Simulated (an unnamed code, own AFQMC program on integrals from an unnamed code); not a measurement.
# AlNH4 (triplet): quantum Monte Carlo beside coupled cluster at distance Al1–H4 along a hydrogen transfer = 1.832 Å, cc-pVTZ

How near does AFQMC come to the top of the ladder for AlNH4 (triplet)?

The runs use the unnamed code, Gaussian basis, and an in-house AFQMC program on its integrals; all values are calculated; cc-pVTZ, frozen cores.

The runs, in order: PBE (unrestricted); CCSD(T) on UHF; r2SCAN (unrestricted); PBE0 (unrestricted); B3LYP (unrestricted); wB97M-V (unrestricted); B2PLYP (unrestricted); Phaseless AFQMC, single-determinant trial on UHF.

1 further run of the same task is left out (it didn't finish).

**1. The geometry**

The geometry derives from fragments relaxed apart (PBE0/def2-TZVP) and kept rigid, so it is no stationary point. A hydrogen atom is moved between rigid fragments.

6 atoms, charge 0, spin multiplicity 3.

Atoms are counted from 1 here; the program's logs count them from 0.

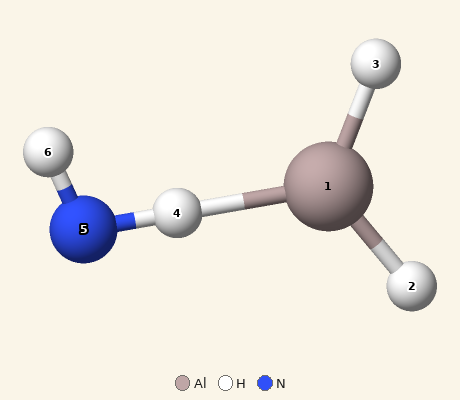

The geometry (aluminium light grey, hydrogen white, nitrogen blue); atoms are numbered from 1 in the order of the file.

**2. PBE (unrestricted)**

in.yaml

```yaml
crystal:
  periodic: [false, false, false]
  atoms:
    - {symbol: Al, position_ang: [-1.002061, 0.022483, 0.000000]}
    - {symbol: H, position_ang: [-1.794985, 1.395868, 0.000000]}
    - {symbol: H, position_ang: [-1.794985, -1.350901, 0.000000]}
    - {symbol: H, position_ang: [0.829939, 0.022483, 0.000000]}
    - {symbol: N, position_ang: [1.967939, 0.022483, 0.000000]}
    - {symbol: H, position_ang: [2.237020, -0.981743, 0.000000]}
basis:
  gaussian: {orbitals: cc-pVTZ}
magnetization: {spin_polarized: true, initial_magnetization: 2}
hamiltonian: {xc: {name: PBE}}
output: {orbitals: {seedname: orbitals}}
```

Command:

```
$ dft run in.yaml --threads 1 --pin off --events-out ev --progress --plain --max-ram 5632MiB --backend cpu
```

Standard output:

```text
Functional definition: PBE
  name "PBE"
  cite "Perdew, Burke & Ernzerhof, Phys. Rev. Lett. 77, 3865 (1996) doi:10.1103/PhysRevLett.77.3865"
  parent pbe
  parameter kappa = 0.804
  parameter beta = 0.06672455060314922
  exchange = pbe_x(kappa = kappa, mu = beta*pi^2/3)
  correlation = pbe_c(beta = beta)
688 factors; their error is unknown
mean field evaluation 1: about -8138.2078 eV, gradient 3.1e1 eV
mean field evaluation 2: about -8106.6613 eV, gradient 7.1e1 eV
mean field evaluation 4: about -8142.4747 eV, gradient 4.2e0 eV
mean field evaluation 8: about -8142.5971 eV, gradient 2.5e-1 eV
mean field evaluation 16: about -8142.5863 eV, gradient 7.5e-5 eV
mean field -8142.58628826 eV, -299.2345268504 hartree, gradient 7.5e-5 eV, S^2 2.004950; 3 other end points of the search recorded, 0 dependent functions left out
reference -8142.58633393 eV, -299.2345285286 hartree; 13, 11 occupied and 107, 109 virtual orbitals, 688 factors
Total energy: -8142.58633393 eV, -299.2345285286 hartree
```

Wall time 3.3 s (1 thread of AMD EPYC 7R13 (Zen 3), shared host); peak memory 2.1 GiB.

From the report: ⟨S²⟩ of the determinant 2.005 (pure triplet: 2.00).

**3. CCSD(T) on UHF**

Edit in.yaml of step 2 so:

```diff
@@ -12,3 +12,2 @@
 magnetization: {spin_polarized: true, initial_magnetization: 2}
-hamiltonian: {xc: {name: PBE}}
-output: {orbitals: {seedname: orbitals}}
+correlation: {method: ccsd_t, electrons: outside_noble_gas, hamiltonian_folder: ham}
```

Command:

```
$ dft run in.yaml --threads 1 --pin off --events-out ev --progress --plain --max-ram 16896MiB --backend cuda --devices 0, --max-vram 18GiB
```

Standard output:

```text
Functional definition: HF
  name "HF"
  cite "Fock, Z. Phys. 61, 126 (1930) doi:10.1007/BF01340294"
  parent pbe
  exchange = exact_x
  correlation = 0
708 factors; integrals over basis functions are off by at most 1.2e-3 eV
mean field evaluation 1: about -8123.4562 eV, gradient 1.4e1 eV
mean field evaluation 2: about -8123.4627 eV, gradient 1.4e1 eV
mean field evaluation 4: about -8124.8599 eV, gradient 2.2e0 eV
mean field evaluation 8: about -8124.9168 eV, gradient 2.1e-3 eV
mean field evaluation 16: about -8124.9075 eV, gradient 2.6e-1 eV
mean field evaluation 32: about -8123.2232 eV, gradient 2.2e-3 eV
mean field evaluation 64: about -8123.2232 eV, gradient 2.9e-3 eV
mean field -8124.91676787 eV, -298.5851839529 hartree, gradient 3.8e-6 eV, S^2 2.032213; 2 other end points of the search recorded, 0 dependent functions left out
determinant -8124.91676787 eV, -298.5851839529 hartree, with singles and doubles -8133.26069866 eV, -298.8918177536 hartree
determinant -8123.22317892 eV, -298.5229457069 hartree, with singles and doubles -8131.71307370 eV, -298.8349435853 hartree
determinant -8122.53861836 eV, -298.4977885703 hartree, with singles and doubles -8130.95166696 eV, -298.8069624039 hartree
6 core orbitals not correlated: weight in the atoms' cores, before any rotation towards them, 1.000 or more for the frozen orbitals, at most 0.000 for the correlated occupied ones
reference -8124.91676787 eV, -298.5851839529 hartree; 7, 5 occupied and 107, 109 virtual orbitals, 708 factors
second order -7.17979678 eV of doubles, -0.00000000 eV of singles
cycle   1  -8.18209071 eV  change   -6.8e-1 eV  update   2.2e-2
cycle   2  -8.19869402 eV  change   -1.7e-2 eV  update   5.8e-3
cycle   3  -8.20082229 eV  change   -2.1e-3 eV  update   2.5e-3
cycle   4  -8.20236705 eV  change   -1.5e-3 eV  update   8.7e-4
cycle   5  -8.20280342 eV  change   -4.4e-4 eV  update   3.6e-4
cycle   6  -8.20283687 eV  change   -3.3e-5 eV  update   1.2e-4
cycle   7  -8.20287113 eV  change   -3.4e-5 eV  update   4.5e-5
cycle   8  -8.20287837 eV  change   -7.2e-6 eV  update   1.6e-5
cycle   9  -8.20287209 eV  change    6.3e-6 eV  update   5.5e-6
perturbative correction -0.24404323 eV, -0.0089684234 hartree
Total energy: -8133.36368319 eV, -298.8956023655 hartree
```

Run time: 9.5 s. Hardware: 1 × NVIDIA H100 80GB HBM3 with 1 thread of AMD EPYC 7R13 (Zen 3), shared host; peak host memory 2.1 GiB.

From the report: ⟨S²⟩ of the determinant 2.032 (pure triplet: 2.00); correlation -8.4469 eV; T1 0.016; largest double amplitude 0.03.

This run also writes the integrals to the folder ham.

**4. r2SCAN (unrestricted)**

Edit in.yaml of step 3 so:

```diff
@@ -12,2 +12,2 @@
 magnetization: {spin_polarized: true, initial_magnetization: 2}
-correlation: {method: ccsd_t, electrons: outside_noble_gas, hamiltonian_folder: ham}
+hamiltonian: {xc: {name: r2SCAN}}
```

Command:

```
$ dft run in.yaml --threads 1 --pin off --events-out ev --progress --plain --max-ram 5632MiB --backend cpu
```

Standard output:

```text
Functional definition: r2SCAN
  name "r2SCAN"
  cite "Furness, Kaplan, Ning, Perdew & Sun, J. Phys. Chem. Lett. 11, 8208 (2020) doi:10.1021/acs.jpclett.0c02405"
  cite "Furness, Kaplan, Ning, Perdew & Sun, J. Phys. Chem. Lett. 11, 9248 (2020) doi:10.1021/acs.jpclett.0c03077"
  parent r2scan
  parameter k0 = 0.174
  parameter k1 = 0.065
  parameter a1 = 4.9479
  exchange = r2scan_x(k0 = k0, k1 = k1, a1 = a1)
  correlation = r2scan_c
688 factors; their error is unknown
mean field evaluation 1: about -8143.4075 eV, gradient 2.8e1 eV
mean field evaluation 2: about -8129.2237 eV, gradient 5.5e1 eV
mean field evaluation 4: about -8146.7959 eV, gradient 1.6e0 eV
mean field evaluation 8: about -8146.8163 eV, gradient 3.9e-2 eV
mean field evaluation 16: about -8146.8033 eV, gradient 4.9e-5 eV
mean field -8146.80326351 eV, -299.3894978323 hartree, gradient 5.0e-5 eV, S^2 2.010524; 3 other end points of the search recorded, 0 dependent functions left out
reference -8146.80328035 eV, -299.3894984511 hartree; 13, 11 occupied and 107, 109 virtual orbitals, 688 factors
Total energy: -8146.80328035 eV, -299.3894984511 hartree
```

It took 7 s on 1 thread of AMD EPYC 7R13 (Zen 3), shared host; peak memory 2.1 GiB.

From the report: ⟨S²⟩ of the determinant 2.011 (pure triplet: 2.00).

**5. PBE0 (unrestricted)**

Edit in.yaml of step 4 so:

```diff
@@ -12,2 +12,3 @@
 magnetization: {spin_polarized: true, initial_magnetization: 2}
-hamiltonian: {xc: {name: r2SCAN}}
+hamiltonian: {xc: {name: PBE0}}
+output: {orbitals: {seedname: orbitals}}
```

Launched as before.

Standard output:

```text
Functional definition: PBE0
  name "PBE0"
  cite "Adamo & Barone, J. Chem. Phys. 110, 6158 (1999) doi:10.1063/1.478522"
  cite "Perdew, Burke & Ernzerhof, Phys. Rev. Lett. 77, 3865 (1996) doi:10.1103/PhysRevLett.77.3865"
  parent pbe
  parameter a = 0.25
  parameter kappa = 0.804
  parameter beta = 0.06672455060314922
  exchange = (1 - a)*pbe_x(kappa = kappa, mu = beta*pi^2/3) + a*exact_x
  correlation = pbe_c(beta = beta)
703 factors; their error is unknown
mean field evaluation 1: about -8140.8423 eV, gradient 2.4e1 eV
mean field evaluation 2: about -8138.4732 eV, gradient 3.2e1 eV
mean field evaluation 4: about -8143.3388 eV, gradient 4.8e-1 eV
mean field evaluation 8: about -8143.3573 eV, gradient 1.6e-1 eV
mean field evaluation 16: about -8142.3784 eV, gradient 5.0e0 eV
mean field -8143.35735376 eV, -299.2628629847 hartree, gradient 8.2e-5 eV, S^2 2.008442; 1 other end points of the search recorded, 0 dependent functions left out
reference -8143.35738782 eV, -299.2628642365 hartree; 13, 11 occupied and 107, 109 virtual orbitals, 703 factors
Total energy: -8143.35738782 eV, -299.2628642365 hartree
```

Run time: 2.2 s. Hardware: 1 thread of AMD EPYC 7R13 (Zen 3), shared host; peak memory 2.1 GiB.

From the report: ⟨S²⟩ of the determinant 2.008 (pure triplet: 2.00).

**6. B3LYP (unrestricted)**

Edit in.yaml of step 5 so:

```diff
@@ -12,3 +12,2 @@
 magnetization: {spin_polarized: true, initial_magnetization: 2}
-hamiltonian: {xc: {name: PBE0}}
-output: {orbitals: {seedname: orbitals}}
+hamiltonian: {xc: {name: B3LYP}}
```

Launched as before.

Standard output:

```text
Functional definition: B3LYP
  name "B3LYP"
  cite "Stephens, Devlin, Chabalowski & Frisch, J. Phys. Chem. 98, 11623 (1994) doi:10.1021/j100096a001"
  cite "Becke, Phys. Rev. A 38, 3098 (1988) doi:10.1103/PhysRevA.38.3098"
  cite "Lee, Yang & Parr, Phys. Rev. B 37, 785 (1988) doi:10.1103/PhysRevB.37.785"
  cite "Vosko, Wilk & Nusair, Can. J. Phys. 58, 1200 (1980) doi:10.1139/p80-159"
  parameter a0 = 0.2
  parameter ax = 0.72
  parameter ac = 0.81
  exchange = (1 - a0 - ax)*slater_x + ax*b88_x + a0*exact_x
  correlation = (1 - ac)*vwn_rpa_c + ac*lyp_c
700 factors; their error is unknown
mean field evaluation 1: about -8146.0176 eV, gradient 2.7e1 eV
mean field evaluation 2: about -8140.7113 eV, gradient 4.1e1 eV
mean field evaluation 4: about -8149.1825 eV, gradient 7.3e-1 eV
mean field evaluation 8: about -8149.1981 eV, gradient 1.7e-1 eV
mean field evaluation 16: about -8149.1981 eV, gradient 3.6e-5 eV
mean field -8149.19814868 eV, -299.4775082392 hartree, gradient 3.6e-5 eV, S^2 2.007322; 1 other end points of the search recorded, 0 dependent functions left out
reference -8149.19840232 eV, -299.4775175602 hartree; 13, 11 occupied and 107, 109 virtual orbitals, 700 factors
Total energy: -8149.19840232 eV, -299.4775175602 hartree
```

It took 2.2 s on 1 thread of AMD EPYC 7R13 (Zen 3), shared host; peak memory 2.1 GiB.

From the report: ⟨S²⟩ of the determinant 2.007 (pure triplet: 2.00).

**7. wB97M-V (unrestricted)**

Edit in.yaml of step 6 so:

```diff
@@ -12,2 +12,3 @@
 magnetization: {spin_polarized: true, initial_magnetization: 2}
-hamiltonian: {xc: {name: B3LYP}}
+hamiltonian: {xc: {name: wB97M-V}}
+output: {orbitals: {seedname: orbitals}}
```

Launched as before.

Standard output:

```text
Functional definition: wB97M-V
  name "wB97M-V"
  cite "Mardirossian & Head-Gordon, J. Chem. Phys. 144, 214110 (2016) doi:10.1063/1.4952647"
  cite "Becke, J. Chem. Phys. 107, 8554 (1997) doi:10.1063/1.475007"
  cite "Vydrov & Van Voorhis, J. Chem. Phys. 133, 244103 (2010) doi:10.1063/1.3521275"
  # Of w^i u^j: cxij and so on, Table III.
  parameter omega = 0.3/bohr
  parameter cx = 0.15
  parameter cx01 = 1.007
  parameter cx10 = 0.259
  parameter css00 = 0.443
  parameter css04 = -1.437
  parameter css10 = -4.535
  parameter css20 = -3.390
  parameter css43 = 4.278
  parameter cos00 = 1.000
  parameter cos10 = 1.358
  parameter cos20 = 2.924
  parameter cos21 = -8.812
  parameter cos60 = -1.390
  parameter cos61 = 9.142
  parameter b = 6.0
  parameter c = 0.01
  gx(w, u) = 1 - cx + cx01*u + cx10*w
  gss(w, u) = css00 + css04*u^4 + css10*w + css20*w^2 + css43*w^4*u^3
  gos(w, u) = cos00 + cos10*w + (cos20 + cos21*u)*w^2 + (cos60 + cos61*u)*w^6
  exchange = spin_sum(e_x_unif_sr(omega)*gx(b97_w, b97_u_x)) + cx*exact_x_sr(omega) + exact_x_lr(omega)
  correlation = spin_sum(e_c_pw_mod_same_spin*gss(b97_w, b97_u_same))
      + integral(e_c_pw_mod_opposite_spin*gos(b97_w_opposite, b97_u_opposite)) + vv10(b, c)
688 factors; their error is unknown
174 factors; integrals over basis functions are off by at most 2.8e-5 eV
mean field evaluation 1: about -8144.9294 eV, gradient 2.0e1 eV
mean field evaluation 2: about -8145.5134 eV, gradient 1.7e1 eV
mean field evaluation 4: about -8146.7673 eV, gradient 3.3e-1 eV
mean field evaluation 8: about -8146.7760 eV, gradient 1.7e-1 eV
mean field evaluation 16: about -8146.7761 eV, gradient 6.0e-5 eV
mean field -8146.77609067 eV, -299.3884992491 hartree, gradient 6.0e-5 eV, S^2 2.007537; 0 other end points of the search recorded, 0 dependent functions left out
reference -8146.77614020 eV, -299.3885010692 hartree; 13, 11 occupied and 107, 109 virtual orbitals, 688 factors
Total energy: -8146.77614020 eV, -299.3885010692 hartree
```

Wall time 7 s (1 thread of AMD EPYC 7R13 (Zen 3), shared host); peak memory 2.1 GiB.

From the report: ⟨S²⟩ of the determinant 2.008 (pure triplet: 2.00).

**8. B2PLYP (unrestricted)**

Edit in.yaml of step 7 so:

```diff
@@ -12,3 +12,3 @@
 magnetization: {spin_polarized: true, initial_magnetization: 2}
-hamiltonian: {xc: {name: wB97M-V}}
-output: {orbitals: {seedname: orbitals}}
+hamiltonian: {xc: {name: B2PLYP}}
+correlation: {electrons: outside_noble_gas}
```

The command is unchanged.

Standard output:

```text
Functional definition: B2PLYP
  name "B2PLYP"
  cite "Grimme, J. Chem. Phys. 124, 034108 (2006) doi:10.1063/1.2148954"
  cite "Becke, Phys. Rev. A 38, 3098 (1988) doi:10.1103/PhysRevA.38.3098"
  cite "Lee, Yang & Parr, Phys. Rev. B 37, 785 (1988) doi:10.1103/PhysRevB.37.785"
  parameter a = 0.53
  parameter c = 0.27
  exchange = (1 - a)*b88_x + a*exact_x
  correlation = (1 - c)*lyp_c + c*(mp2_os + mp2_ss)
708 factors; integrals over basis functions are off by at most 1.2e-3 eV
mean field evaluation 1: about -8139.6525 eV, gradient 1.9e1 eV
mean field evaluation 2: about -8139.6956 eV, gradient 1.9e1 eV
mean field evaluation 4: about -8141.3809 eV, gradient 1.6e0 eV
mean field evaluation 8: about -8141.4043 eV, gradient 1.3e-1 eV
mean field evaluation 16: about -8141.4046 eV, gradient 4.1e-4 eV
mean field -8141.40455449 eV, -299.1910989352 hartree, gradient 9.7e-6 eV, S^2 2.015122; 0 other end points of the search recorded, 0 dependent functions left out
6 core orbitals not correlated: weight in the atoms' cores, before any rotation towards them, 1.000 or more for the frozen orbitals, at most 0.000 for the correlated occupied ones
reference -8141.40471441 eV, -299.1911048121 hartree; 7, 5 occupied and 107, 109 virtual orbitals, 708 factors
second order -8.83349891 eV of doubles, -0.00000000 eV of singles
Total energy: -8143.78975911 eV, -299.2787535884 hartree
```

Run time: 3 s. Hardware: 1 thread of AMD EPYC 7R13 (Zen 3), shared host; peak memory 2.1 GiB.

From the report: ⟨S²⟩ of the determinant 2.015 (pure triplet: 2.00).

**9. Phaseless AFQMC, single-determinant trial on UHF**

It reads the integrals that the CCSD(T) run on this determinant wrote.

Command:

```
$ afqmc ham --method phaseless --trial hf --walkers 600 --populations 10 --least-time 40 --time-step 0.005 --steps-per-block 20 --equilibration-blocks 112 --max-blocks 4000 --target-error 0.0010500000000000002 --factor-cut 1e-05 --start spin_pure --seed 1841 --taylor-order 6
```

Standard output:

```text
orbitals 114  electrons 7 5  factors 703 of 708
reference energy -298.58518395 Eh
CCSD correlation -0.30145007 Eh in 11 cycles, weight of the determinant in the CISD state 0.8767
energy of the start -298.586154 Eh
 block  time / (1/Eh)  mean weight  energy / Eh
     1     0.100  1.0022  -298.672274
     2     0.200  1.0018  -298.725854
     3     0.300  1.0012  -298.763884
     4     0.400  1.0025  -298.796693
     5     0.500  1.0014  -298.808958
     6     0.600  1.0018  -298.830488
     7     0.700  1.0025  -298.837618
     8     0.800  1.0010  -298.843810
     9     0.900  1.0008  -298.847468
    10     1.000  1.0007  -298.852525
    14     1.400  0.9996  -298.864852
    27     2.700  1.0005  -298.894810
    40     4.000  1.0005  -298.883108
    53     5.300  0.9992  -298.899073
    66     6.600  1.0002  -298.902850
    79     7.900  1.0007  -298.896201
    92     9.200  0.9995  -298.903137
   105    10.500  1.0016  -298.900176
   118    11.800  0.9998  -298.909462
   131    13.100  0.9993  -298.896372
   144    14.400  1.0004  -298.895906
   157    15.700  0.9998  -298.901054
   170    17.000  0.9995  -298.898377
   183    18.300  1.0012  -298.888592
   196    19.600  0.9988  -298.897045
   209    20.900  0.9989  -298.896965
   222    22.200  1.0017  -298.896019
   235    23.500  0.9998  -298.921881
   248    24.800  1.0002  -298.897283
   261    26.100  1.0010  -298.886651
   274    27.400  0.9999  -298.900908
   287    28.700  0.9993  -298.894447
   300    30.000  0.9991  -298.894431
   313    31.300  1.0010  -298.899738
   326    32.600  0.9998  -298.888820
   339    33.900  1.0007  -298.893191
   352    35.200  0.9993  -298.895270
   365    36.500  0.9987  -298.889089
   378    37.800  1.0006  -298.886121
   391    39.100  1.0006  -298.893332
   404    40.400  0.9996  -298.893571
   417    41.700  1.0015  -298.903876
   430    43.000  1.0018  -298.895527
   443    44.300  0.9998  -298.885162
   456    45.600  1.0016  -298.889693
   469    46.900  0.9999  -298.900326
   482    48.200  1.0001  -298.889779
   495    49.500  0.9992  -298.900454
   508    50.800  1.0003  -298.896112
   521    52.100  1.0001  -298.897202
error from the spread of 10 populations
energy -298.895898 +/- 0.001496 Eh
```

Energy -8133.3717 ± 0.0407 eV. Caveats: constraint bias not in the error.

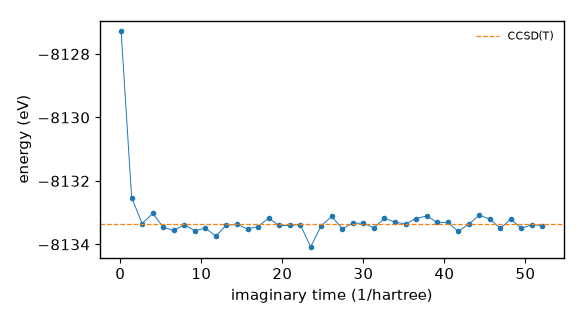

Block energies along the walk.

**10. AFQMC on the ladder**

On the UHF determinant, counted from CCSD(T) (a yardstick, not exact):

```tsv
level	energy (eV)	from CCSD(T) (meV)	statistical error (meV)
HF	-8124.9168	+8446.9	
MP2	-8132.0966	+1267.1	
CCSD	-8133.1196	+244.0	
CCSD(T)	-8133.3637	0.0	
Phaseless AFQMC, single-determinant trial, step 0.005, 600 walkers	-8133.3717	-8.1	40.7
```

The functionals' totals stand on their own zeros and serve differences with other points: PBE -8142.586 eV; r2SCAN -8146.803 eV; PBE0 -8143.357 eV; B3LYP -8149.198 eV; wB97M-V -8146.776 eV; B2PLYP -8143.790 eV.

**11. Results**

| quantity | value |
| --- | --- |
| Phaseless AFQMC, single-determinant trial on UHF from CCSD(T) | -8.1 ± 40.7 meV |

In words: Error bars are statistical and leave out the constraint, the time step and what remains of the start.
